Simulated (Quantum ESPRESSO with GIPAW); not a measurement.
# Reading a static ¹⁹F powder pattern: SrLiAlF₆

SrLiAlF₆ in the trigonal space group P3̄1c. The magnetic shielding tensors come from a GIPAW calculation (PBEsol, Quantum ESPRESSO), after the atoms had been relaxed in the given cell. A straight line, fitted to 14 measured shifts of other solids with a scatter of 7.1 ppm, turns shielding into shift; the zero is CFCl₃. The plot shows what the F site would give in a powder that doesn't spin, from the shielding tensor alone; couplings to other nuclei are left out, and 1.2 ppm of broadening is added. The tensor is scaled by the slope of the line, as the shift is.

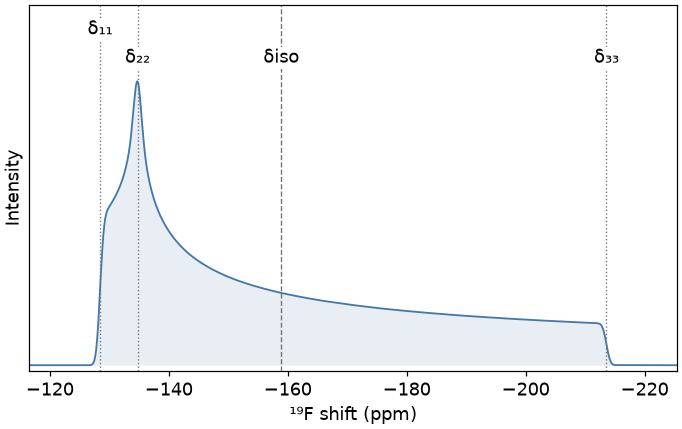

**At which shifts do the tensor's principal values lie?** −128.4, −134.7 and −213.6 ppm: the two ends and the peak between them.

**Where would the line stand under fast magic-angle spinning?** At their mean, −158.9 ppm.

**How large is the span?** 85.2 ppm.

Each F atom has one Al, one Li and one Sr at 1.82 to 2.41 Å. The run says nothing on whether this crystal structure is the stable one.

Wall times in the study that this comes from, which may hold more runs than are used here (PBEsol, SrLiAlF6, 18 atoms, k-mesh 3×3×2, cutoff 55 Ry), all on 4 MPI ranks of Arm Neoverse V1, shared host:

| program | run | wall time |
| --- | --- | --- |
| Quantum ESPRESSO's pw.x | SCF | 68 s |
| Quantum ESPRESSO's gipaw.x | NMR shieldings | 12 min |

Each time is that of one step. Some steps read the files of earlier runs, which need not all be listed here.

[This study's Quantum ESPRESSO runs used a patched development version (8.0dev).]
